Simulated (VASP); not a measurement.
# YGe: pressure against volume, fitted and tested on a withheld row

System: YGe, 2 Y and 2 Ge in the cell, space group Cmcm. From the study “YGe with PBEsol: from relaxation to properties”.

Method: PBEsol; plane waves and PAW (Y_sv, Ge_d) (VASP 6.6.1). Settings shared by all rows: PAW datasets (Y_sv, Ge_d), PAW release PBE 64, 6×6×6 k-mesh, ENCUT 410 eV, ISMEAR 0, SIGMA 0.05 eV. Spin-orbit coupling is left out; it would split some degenerate bands. The k-sampling is coarse for a metal, so the Fermi level, pressures and the shape of the cell carry errors. Modes at Γ alone can't show that the crystal is stable at other wave vectors. No search among competing phases was made, and a listed structure need not be the one stable at ambient conditions. All values are for a static lattice at zero temperature.

Each row is one run; the cell is scaled evenly and the fractional positions agree within 0.0002.

Results; the value marked ? is withheld:

```csv
volume (Å³/atom),pressure (GPa)
20.673,6.23
21.113,3.94
21.553,1.87
21.993,0.00
22.433,-1.68
22.873,-3.18
23.312,?
```

What pressure should the row at volume = 23.312 Å³/atom hold? Fit a suitable law to the other rows.

**Law.** The bulk modulus is B = −dP/d ln V, and it changes with volume, so the pressure is fitted as a parabola in u = ln(V/21.993). In symbols, P = c0 + c1 u + c2 u², with pressure in GPa.

**Fit.** Least squares on 6 rows gives c0 = -8.7380e-4, c1 = -88.6336 and c2 = 194.129.

| volume (Å³/atom) | u | computed | fit | computed − fit |
| --- | --- | --- | --- | --- |
| 20.673 | -0.061896 | 6.23 | 6.229 | 0.001 |
| 21.113 | -0.040835 | 3.94 | 3.942 | -0.002 |
| 21.553 | -0.020209 | 1.87 | 1.870 | 0.000 |
| 21.993 | 0 | 0.00 | -0.001 | 0.001 |
| 22.433 | 0.019809 | -1.68 | -1.680 | 0.000 |
| 22.873 | 0.039233 | -3.18 | -3.179 | -0.001 |

At V = 21.993, where u = 0, the slope gives B = −dP/d ln V = 88.6 GPa. The fit crosses zero pressure at u = -9.9e-6, V = 21.99 Å³/atom.

Shape and fractional positions are held, so this modulus can lie above that of a cell free to relax.

**Prediction.** At volume = 23.312 Å³/atom, u = 0.058244, so the law predicts -4.505 GPa. The computed value is -4.52 GPa, 0.015 below the prediction (0.3 % of it). The row lies beyond the fitted rows, so this is an extrapolation. The miss is 14 times the rms residual of the fit, 0.001.

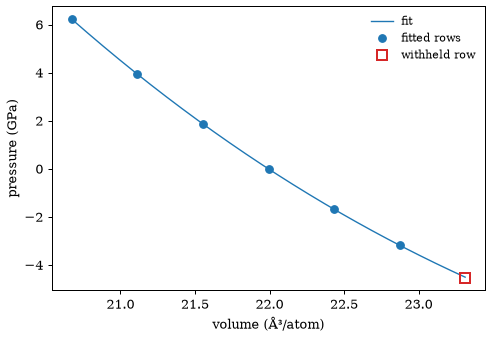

The rows, the fitted law and the withheld row.

Measured cost of this study's runs, whether or not they are used above (VASP, SCF, PBEsol, YGe, 4 atoms, k-mesh 6×6×6, cutoff 410 eV): 7 runs, 27 to 28 s each, on 4 MPI ranks of AMD EPYC 9R14 (Zen 4), shared host.

[Lines on the potential files, build, host, timing and source positions are cut from VASP's logs without a mark.]

[Logs are printed without paths, hosts, clocks, repeated set-up lines and the standing remarks that a program may print on its own settings, such as how far it seeks lower states.]

[Hosts, paths, dates, database ids (printed as entryN), source tags and the programs' standing remarks are cut or masked in the printed files.]

[A measured line is paired with the nearest computed mode of its activity, which favours agreement.]

[In band tables of VASP the shares of atoms and orbitals are scaled to a sum of 1 inside the atoms' spheres.]
